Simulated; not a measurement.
## Boron (R-3m, 12 atoms a cell): converging the G0W0 gap

Wanted: a G0W0 gap for Boron (R-3m, 12 atoms a cell) that is converged in bands and cutoff, or an estimate of the limit.

Calculated with an electronic-structure code; G0W0 on LDA, plane waves, PAW.

### Step 1. Set-up

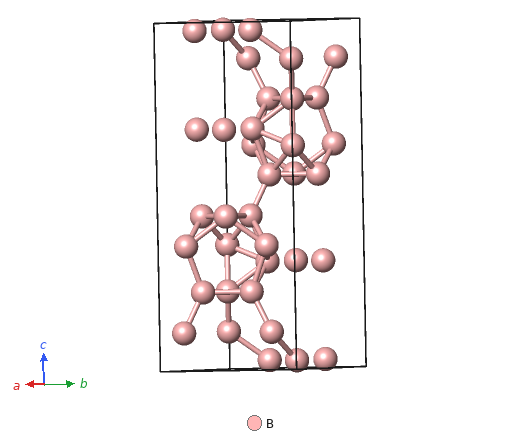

The cell as given, slightly off an axis (boron pink). This picture shows the conventional cell, with its axes. Bonds to atoms that aren't drawn are left out.

The cell and positions come from the Crystallography Open Database and are kept as given unless a step says otherwise. The default PAW set here is soft_2. Its files were made with PBE.

### Step 2. 92 empty bands, screening to 60 eV

Now the one-shot GW correction: screening in the RPA, then the self-energy of the levels asked for.

File input.yaml:

```yaml
crystal:
  lattice:
    - [2.45895, 1.4196754444, 4.1935]
    - [-2.45895, 1.4196754444, 4.1935]
    - [0.0, -2.8393508888, 4.1935]
  atoms:
    - { symbol: B, position: [0.01019, 0.65361, 0.01019] }
    - { symbol: B, position: [0.01019, 0.01019, 0.65361] }
    - { symbol: B, position: [0.65361, 0.01019, 0.01019] }
    - { symbol: B, position: [0.98981, 0.34639, 0.98981] }
    - { symbol: B, position: [0.34639, 0.98981, 0.98981] }
    - { symbol: B, position: [0.98981, 0.98981, 0.34639] }
    - { symbol: B, position: [0.22118, 0.6306, 0.22118] }
    - { symbol: B, position: [0.22118, 0.22118, 0.6306] }
    - { symbol: B, position: [0.6306, 0.22118, 0.22118] }
    - { symbol: B, position: [0.77882, 0.3694, 0.77882] }
    - { symbol: B, position: [0.3694, 0.77882, 0.77882] }
    - { symbol: B, position: [0.77882, 0.77882, 0.3694] }
kpoints:
  mp_grid: { grid: [4, 4, 4] }
hamiltonian:
  xc: lda
scf:
  occupations: { method: fixed }
gw:
  n_empty_bands: 92
  ecut_chi: 60
  qp_bands: [v4, c4]
  qp_kpoints: band_edges
  screening: { model: contour_deformation }
```

Started as:

```bash
$ dft run input.yaml --threads 3 --pin off --max-ram 64512MiB --backend cuda --events-out ev --progress --plain --runs-dir out --devices 1 --max-vram 24GiB  # rebuilt from the run's record
```

Numbers of over 12 decimals in the logs are rounded to 6 here.

The program printed:

```text
GPUs: using 1 of 1 available (devices: 1).
Engine: dft, x86_64-unknown-linux-gnu
Pseudopotentials: kind: paw
Pseudopotential: B, paw, valence charge 3, recommended cutoff 420 eV (normal), B.paw
Functional definition: SPW92
  exchange = slater_x
  correlation = pw_c
device memory: the entry about to start is reckoned to put 0.9 GiB on a device that reports 62.9 GiB free (of which the cap on the GPU budget leaves the run 24.0 GiB)
GPU FFT provider: cuFFT
GPU libraries: cuBLAS 13.8.2, cuFFT 12.4.0, cuSOLVER 12.3.4
Crystal: 12 atoms, lattice volume = 87.835 Å³
Basis set: ecut = 420 eV, 1731 PW (Γ)
Bands: 30, of which v1, the nominal top of the filled ones, is band 18 counted from 1 (17 counted from 0)
Symmetry: 12 space group operations
Space group: R-3m (ITA 166), of the structure as read, at distance tolerance 4.4e-5 Å
k-points: 13 of 64
Non-local potential: B, projectors of the file, l = 0: 2, l = 1: 2, l = 2: 1
PAW form: soft (Blöchl's): semilocal exchange-correlation on the pseudo side does not see the compensation charge
PAW frozen core: B, regenerated for the run's functional, and the local potential with it (the file was generated under x = pbe(κ = 0.804, μ = 0.219515), c = pbe(β = 0.066725))
PAW one-centre angular grid: B, 110 points (default); XC on 64 Gauss nodes
Initial density: superposition of atomic densities (neutral atoms: chi_scale 0, normalization atom), corrected by the library's trained network
Initial wavefunctions: pseudopotential atomic-orbital guess
GPU buffer pool allocated for 46656 grid points (all kernels)
GPU transforms: local potential and band sums: pruned to the plane-wave sphere, on 36×36×36
Functional: x = slater, c = lda
SCF iter   1: F=—  HF=-1797.153366 eV  |F-HF|=—  |Δ(HF+E_count)|=         —  Δρ=7.59e-3  dr2=4.11e-2  ethr=1.77e-3  ⟨swp⟩=4.2  Hψ=1815  notcnv=0  defer=125
preconditioner: auto → none  [insulator: Δε(μ)=1.525 eV  Ē_g=12.215 eV  n_scr=14 (ndim 8)  ℏωp=23.8 eV  f_vac=0.000  ε∞_Penn≈4.8]
SCF iter   2: F=—  HF=-1797.137417 eV  |F-HF|=—  |Δ(HF+E_count)|=   1.59e-2  Δρ=3.27e-3  dr2=5.12e-3  ethr=1.14e-4  ⟨swp⟩=2.2  Hψ=723  notcnv=0  defer=127
SCF iter   3: F=—  HF=-1797.135761 eV  |F-HF|=—  |Δ(HF+E_count)|=   1.66e-3  Δρ=8.38e-4  dr2=8.42e-4  ethr=1.42e-5  ⟨swp⟩=2.0  Hψ=572  notcnv=0  defer=127
SCF iter   4: F=—  HF=-1797.135512 eV  |F-HF|=—  |Δ(HF+E_count)|=   2.49e-4  Δρ=3.17e-4  dr2=6.37e-5  ethr=2.34e-6  ⟨swp⟩=2.0  Hψ=524  notcnv=0  defer=127
SCF iter   5: F=—  HF=-1797.135498 eV  |F-HF|=—  |Δ(HF+E_count)|=   1.41e-5  Δρ=8.87e-5  dr2=7.24e-6  ethr=1.77e-7  ⟨swp⟩=2.0  Hψ=544  notcnv=0  defer=122
SCF iter   6: F=-1797.135496 eV  HF=-1797.135496 eV  |F-HF|=1.09e-8  |Δ(HF+E_count)|=   2.02e-6  Δρ=1.24e-5  dr2=6.35e-8  ethr=2.78e-10  ⟨swp⟩=9.5  Hψ=2079  notcnv=0
SCF 1 converged in 6 iterations: F = -1797.135496 eV  dr2 = 6.35e-8
  greatest PAW one-centre occupation: 0.540 electrons in one spin orbital (limit 2), on the B atom at site 5 (counted from 0), in its partial waves of l = 0
device memory: the entry about to start is reckoned to put 1.0 GiB (of the 1.1 GiB reckoned in all, the device holds 0.1 GiB already) on a device that reports 62.8 GiB free (of which the cap on the GPU budget leaves the run 23.9 GiB)
NSCF: frozen V_eff on 13 k-points, pencils in batches of 32, up to order 120
the band table was solved once the SCF had ended and its energy, with any forces and stress, was formed, with the checks that follow a solve (1645 applications of the Hamiltonian). They found nothing against the state; the energy, forces and stress were not computed again (output.eigenvalues in the input reference)
device memory: the entry about to start is reckoned to put 3.6 GiB on a device that reports 62.9 GiB free (of which the cap on the GPU budget leaves the run 24.0 GiB)
NSCF: frozen V_eff on 13 k-points
G₀W₀ screening: q 1/13
[... further progress lines ...]
device memory: the entry about to start is reckoned to put 0.4 GiB on a device that reports 62.8 GiB free (of which the cap on the GPU budget leaves the run 24.0 GiB)
NSCF: frozen V_eff on 1 k-points
device memory: the entry about to start is reckoned to put 0.4 GiB on a device that reports 62.8 GiB free (of which the cap on the GPU budget leaves the run 24.0 GiB)
NSCF: frozen V_eff on 1 k-points
device memory: the entry about to start is reckoned to put 0.4 GiB on a device that reports 62.8 GiB free (of which the cap on the GPU budget leaves the run 24.0 GiB)
NSCF: frozen V_eff on 1 k-points
SCF converged after 6 iterations
Free energy (F): -1797.135496 eV
Harris-Foulkes:  -1797.135496 eV  (|F-HF|=1.09e-8)
Internal energy: -1797.135496 eV  (E = F + TS)
E sigma→0 (E₀):  -1797.135496 eV
Fermi energy:    8.727306 eV
--- Per-component energies (eV) ---
  E_band       = 84.803081
  E_kinetic    = 597.276445
  E_local      = -378.006900  (includes V_loc(G=0)·N_el)
  E_nonlocal   = 141.697945
  E_hartree    = 110.774415
  E_xc         = -386.400430
  E_vxc        = -460.099319  (∫ρ·V_xc dr)
  E_paw        = -871.048911  (= ΣΔE_a)
  E_vpaw       = -37.614765  (= ΣTr[D̂ρ^β])
  E_aug_tail   = -0.000041  (compensation charges beyond the density's cutoff)
  E_ewald      = -1011.978030
  E_core_change = 0.550011  (= ΣΔE_core)
  E_smearing   = -0.000000  (= −TS)
  E_closure    = -0.000000  (closes the sum)
  Σ components = -1797.135496   (vs F -1797.135496, Δ=0.00e0)
--- Band table (eV; the first three rows and the last of 13) ---
  k-point 0: bands = [... 14 lower, 7.3697, 7.9092, 7.9092, 8.3727, 10.1695, 13.1976, 13.1976, 13.4095, ... 8 higher]
  k-point 1: bands = [... 14 lower, 6.5174, 6.6443, 7.2164, 8.0848, 10.7135, 12.0085, 12.5919, 13.5981, ... 8 higher]
  k-point 2: bands = [... 14 lower, 6.0927, 6.8429, 7.0622, 8.1541, 10.6544, 11.9449, 12.3071, 13.5767, ... 8 higher]
  k-point 12: bands = [... 14 lower, 5.8067, 6.9004, 6.9004, 8.7273, 11.3281, 11.4827, 11.4827, 13.5849, ... 8 higher]
--- G₀W₀: contour deformation, 6 samples at zero and on the imaginary axis and 2 off it, 64 q-points, 92 empty bands' worth ---
  eigenvalues of the whole cell's RPA ε∞ on this k-mesh (on a slab, of 1 + 4πα/V) = 7.6334, 10.5299, 10.5299; static W/v taken at q = 0 is 0.104976
  gw.qp_kpoints: band_edges: 13 of 13 stored k-points solved, in 1 pass; an edge of the gap read off the rows below is read off those points alone
    ik  band        ε_KS         Σx   Σc(E_QP)       V_xc       Z   E_QP_lin       E_QP  E_QP is
     0    15      7.3697   -15.1656     1.8732   -13.4786  0.7890     7.5557     7.5560  root
     0    16      7.9092   -17.1281     2.7320   -14.5672  0.7823     8.0800     8.0804  root
     0    17      7.9092   -17.1281     2.7320   -14.5672  0.7823     8.0800     8.0804  root
     0    18      8.3727   -15.4807     1.4964   -14.4503  0.7965     8.8374     8.8387  root
     0    19     10.1695    -8.1854    -3.2677   -12.2361  0.8093    10.9567    10.9525  root
     0    20     13.1976    -7.3112    -5.2214   -13.6606  0.7668    14.3425    14.3256  root
     0    21     13.1976    -7.3112    -5.2214   -13.6606  0.7668    14.3425    14.3256  root
     0    22     13.4095    -8.2713    -4.5561   -14.0327  0.7776    14.6166    14.6148  root
     1    15      6.5174   -17.1659     2.9918   -14.1963  0.7700     6.5396     6.5396  root
     1    16      6.6443   -16.2407     2.2336   -14.2593  0.7824     6.8958     6.8964  root
     1    17      7.2164   -16.4750     2.4920   -14.1642  0.7826     7.3973     7.3976  root
     1    18      8.0848   -16.9939     2.5923   -14.6161  0.7849     8.2989     8.2993  root
     1    19     10.7135    -7.7711    -3.8336   -12.4672  0.8004    11.5825    11.5760  root
     1    20     12.0085    -8.1419    -4.0888   -13.2466  0.7957    13.0372    13.0244  root
     1    21     12.5919    -7.9674    -4.6272   -13.6989  0.7821    13.7147    13.6961  root
     1    22     13.5981    -7.5144    -5.1430   -13.7604  0.7669    14.7148    14.7011  root
     2    15      6.0927   -15.6604     2.1960   -13.5979  0.7811     6.2261     6.2263  root
     2    16      6.8429   -16.5434     2.5966   -14.1078  0.7784     7.0037     7.0040  root
     2    17      7.0622   -15.6609     2.0178   -13.9346  0.7876     7.3531     7.3538  root
     2    18      8.1541   -17.1838     2.6677   -14.7105  0.7841     8.3481     8.3484  root
     2    19     10.6544    -9.0055    -3.4921   -13.4339  0.7975    11.5979    11.5906  root
     2    20     11.9449    -8.0934    -4.6250   -13.6750  0.7845    12.9130    12.9014  root
     2    21     12.3071    -7.7224    -4.3924   -13.1742  0.7906    13.3809    13.3665  root
     2    22     13.5767    -8.1220    -4.5449   -13.6419  0.7887    14.5598    14.5517  root
[...]
12    15      5.8067   -15.8752     2.4496   -13.5745  0.7767     5.9553     5.9556  root
    12    16      6.9004   -15.5026     1.9874   -13.7728  0.7875     7.1573     7.1579  root
    12    17      6.9004   -15.5026     1.9874   -13.7728  0.7875     7.1573     7.1579  root
    12    18      8.7273   -15.3788     1.3151   -14.5712  0.7986     9.2334     9.2348  root
    12    19     11.3281    -7.9198    -3.9292   -12.8423  0.7975    12.3310    12.3214  root
    12    20     11.4827    -8.5331    -3.8691   -13.4479  0.7962    12.5396    12.5283  root
    12    21     11.4827    -8.5331    -3.8691   -13.4479  0.7962    12.5396    12.5283  root
    12    22     13.5849    -7.3755    -5.4564   -13.9338  0.7571    14.6977    14.6867  root
```

Run time: 4 s. Hardware: 1 × NVIDIA H100 80GB HBM3 (shared by 3 runs) with 3 threads of AMD EPYC 7R13 (Zen 3), shared host; peak memory 1.1 GiB; 5.9 s of CPU time.

Numbers from this step:

```yaml
bands_summed: 110
rpa_eps_infinity_on_this_mesh_eigenvalues: 7.633, 10.53, 10.53
plane_waves_in_the_screening_matrix: 101
q_points_in_the_mesh: 64
g0w0_gap_on_the_mesh: 1.718 eV
k_of_the_valence_top: -0.5, -0.5, -0.5
k_of_the_conduction_bottom: 0, 0, 0
starting_gap_on_the_mesh: 1.442 eV
z_at_the_valence_top: 0.7986
z_at_the_conduction_bottom: 0.8093
least_direct_g0w0_gap_on_the_computed_points: 2.114 eV
```

The gap on the mesh goes from 1.44 eV to 1.72 eV, a correction of +0.28 eV. Between the two edge states, bare exchange in place of the xc potential would open the gap by 4.86 eV, and correlation takes back 4.58 eV.

### Step 3. 262 empty bands, screening to 120 eV

Bands and screening cutoff are moved together, since each hides the error of the other.

Edit input.yaml of step 2 so:

```diff
@@ -25,4 +25,4 @@
 gw:
-  n_empty_bands: 92
-  ecut_chi: 60
+  n_empty_bands: 262
+  ecut_chi: 120
   qp_bands: [v4, c4]
```

The program printed:

```text
GPUs: using 1 of 1 available (devices: 1).
[...]
GPU FFT provider: cuFFT
GPU libraries: cuBLAS 13.8.2, cuFFT 12.4.0, cuSOLVER 12.3.4
Crystal: 12 atoms, lattice volume = 87.835 Å³
Basis set: ecut = 420 eV, 1731 PW (Γ)
Bands: 30, of which v1, the nominal top of the filled ones, is band 18 counted from 1 (17 counted from 0)
Symmetry: 12 space group operations
[...]
k-points: 13 of 64
[...]
GPU buffer pool allocated for 46656 grid points (all kernels)
[...]
SCF iter   1: F=—  HF=-1797.153366 eV  |F-HF|=—  |Δ(HF+E_count)|=         —  Δρ=7.59e-3  dr2=4.11e-2  ethr=1.77e-3  ⟨swp⟩=4.2  Hψ=1815  notcnv=0  defer=125
[...]
SCF iter   6: F=-1797.135496 eV  HF=-1797.135496 eV  |F-HF|=1.09e-8  |Δ(HF+E_count)|=   2.02e-6  Δρ=1.24e-5  dr2=6.35e-8  ethr=2.78e-10  ⟨swp⟩=9.5  Hψ=2079  notcnv=0
SCF 1 converged in 6 iterations: F = -1797.135496 eV  dr2 = 6.35e-8
[...]
NSCF: frozen V_eff on 13 k-points, pencils in batches of 32, up to order 120
[...]
NSCF: frozen V_eff on 13 k-points
G₀W₀ screening: q 1/13
[... further progress lines ...]
[...]
SCF converged after 6 iterations
Free energy (F): -1797.135496 eV
[...]
Internal energy: -1797.135496 eV  (E = F + TS)
E sigma→0 (E₀):  -1797.135496 eV
Fermi energy:    8.727306 eV
[...]
--- Band table (eV; the first three rows and the last of 13) ---
  k-point 0: bands = [... 14 lower, 7.3697, 7.9092, 7.9092, 8.3727, 10.1695, 13.1976, 13.1976, 13.4095, ... 8 higher]
  k-point 1: bands = [... 14 lower, 6.5174, 6.6443, 7.2164, 8.0848, 10.7135, 12.0085, 12.5919, 13.5981, ... 8 higher]
  k-point 2: bands = [... 14 lower, 6.0927, 6.8429, 7.0622, 8.1541, 10.6544, 11.9449, 12.3071, 13.5767, ... 8 higher]
  k-point 12: bands = [... 14 lower, 5.8067, 6.9004, 6.9004, 8.7273, 11.3281, 11.4827, 11.4827, 13.5849, ... 8 higher]
[...]
0    15      7.3697   -15.1656     1.4202   -13.4786  0.7837     7.1023     7.1029  root
     0    16      7.9092   -17.1281     2.2195   -14.5672  0.7766     7.5666     7.5678  root
     0    17      7.9092   -17.1281     2.2195   -14.5672  0.7766     7.5666     7.5678  root
     0    18      8.3727   -15.4807     0.9726   -14.4503  0.7905     8.3148     8.3148  root
     0    19     10.1695    -8.1854    -3.6572   -12.2361  0.8050    10.5640    10.5630  root
     0    20     13.1976    -7.3112    -5.6762   -13.6606  0.7611    13.8791    13.8708  root
     0    21     13.1976    -7.3112    -5.6762   -13.6606  0.7611    13.8791    13.8708  root
     0    22     13.4095    -8.2713    -5.0729   -14.0327  0.7720    14.0988    14.0980  root
[...]
12    19     11.3281    -7.9198    -4.3471   -12.8423  0.7926    11.9066    11.9036  root
    12    20     11.4827    -8.5331    -4.3250   -13.4479  0.7909    12.0758    12.0725  root
    12    21     11.4827    -8.5331    -4.3250   -13.4479  0.7909    12.0758    12.0725  root
    12    22     13.5849    -7.3755    -5.9277   -13.9338  0.7508    14.2220    14.2156  root
```

Run time: 6.3 s. Hardware: 1 × NVIDIA H100 80GB HBM3 (shared by 3 runs) with 3 threads; peak memory 1.3 GiB; 10 s of CPU time.

This step gave:

* bands summed: 280
* RPA ε∞ on this mesh (eigenvalues): 7.476, 10.27, 10.27
* plane waves in the screening matrix: 271
* q-points in the mesh: 64
* G0W0 gap on the mesh: 1.868 eV
* k of the valence top: -0.5, -0.5, -0.5
* k of the conduction bottom: 0, 0, 0
* starting gap on the mesh: 1.442 eV
* Z at the valence top: 0.7924
* Z at the conduction bottom: 0.8050
* least direct G0W0 gap on the computed points: 2.248 eV

Against the run with 4×4×4 mesh, 92 empty bands, screening to 60 eV, the gap moves by +0.15 eV.

### Step 4. 564 empty bands, screening to 200 eV

Edit input.yaml of step 3 so:

```diff
@@ -25,4 +25,4 @@
 gw:
-  n_empty_bands: 262
-  ecut_chi: 120
+  n_empty_bands: 564
+  ecut_chi: 200.0
   qp_bands: [v4, c4]
```

The program printed:

```text
GPUs: using 1 of 1 available (devices: 1).
[...]
GPU FFT provider: cuFFT
GPU libraries: cuBLAS 13.8.2, cuFFT 12.4.0, cuSOLVER 12.3.4
Crystal: 12 atoms, lattice volume = 87.835 Å³
Basis set: ecut = 420 eV, 1731 PW (Γ)
Bands: 30, of which v1, the nominal top of the filled ones, is band 18 counted from 1 (17 counted from 0)
Symmetry: 12 space group operations
[...]
k-points: 13 of 64
[...]
0    22     13.4095    -8.2713    -5.2588   -14.0327  0.7717    13.9126    13.9121  root
[...]
12    19     11.3281    -7.9198    -4.4964   -12.8423  0.7917    11.7559    11.7543  root
    12    20     11.4827    -8.5331    -4.4884   -13.4479  0.7899    11.9107    11.9091  root
    12    21     11.4827    -8.5331    -4.4884   -13.4479  0.7899    11.9107    11.9091  root
    12    22     13.5849    -7.3755    -6.0868   -13.9338  0.7500    14.0603    14.0565  root
[key lines of the parts left out:]
SCF converged after 6 iterations
Free energy (F): -1797.135496 eV
Fermi energy:    8.727306 eV
```

The job ended after 19 s (1 × NVIDIA H100 80GB HBM3 (shared by 3 runs) with 3 threads; peak memory 2 GiB).

Numbers from this step:

* bands summed: 582
* RPA ε∞ on this mesh (eigenvalues): 7.469, 10.25, 10.25
* plane waves in the screening matrix: 549
* G0W0 gap on the mesh: 1.932 eV
* k of the valence top: -0.5, -0.5, -0.5
* k of the conduction bottom: 0, 0, 0
* starting gap on the mesh: 1.442 eV
* least direct G0W0 gap on the computed points: 2.307 eV

Against the run with 4×4×4 mesh, 262 empty bands, screening to 120 eV, the gap moves by +0.06 eV.

[end of part 1 of 2]

[Paths, hosts, dates, memory and timing lines, banners, echoed tables and standing remarks are left out of the program output.]

[Logs are printed without paths, hosts, clocks, repeated set-up lines and the standing remarks that a program may print on its own settings, such as how far it seeks lower states.]

[Runs of the session that timed out or met a known fault of the program may be left out.]

[Cells called generated may have been cut or substituted from an entry of the Crystallography Open Database or the Materials Project.]

[Hosts, paths, dates, database ids (printed as entryN), source tags and the programs' standing remarks are cut or masked in the printed files.]
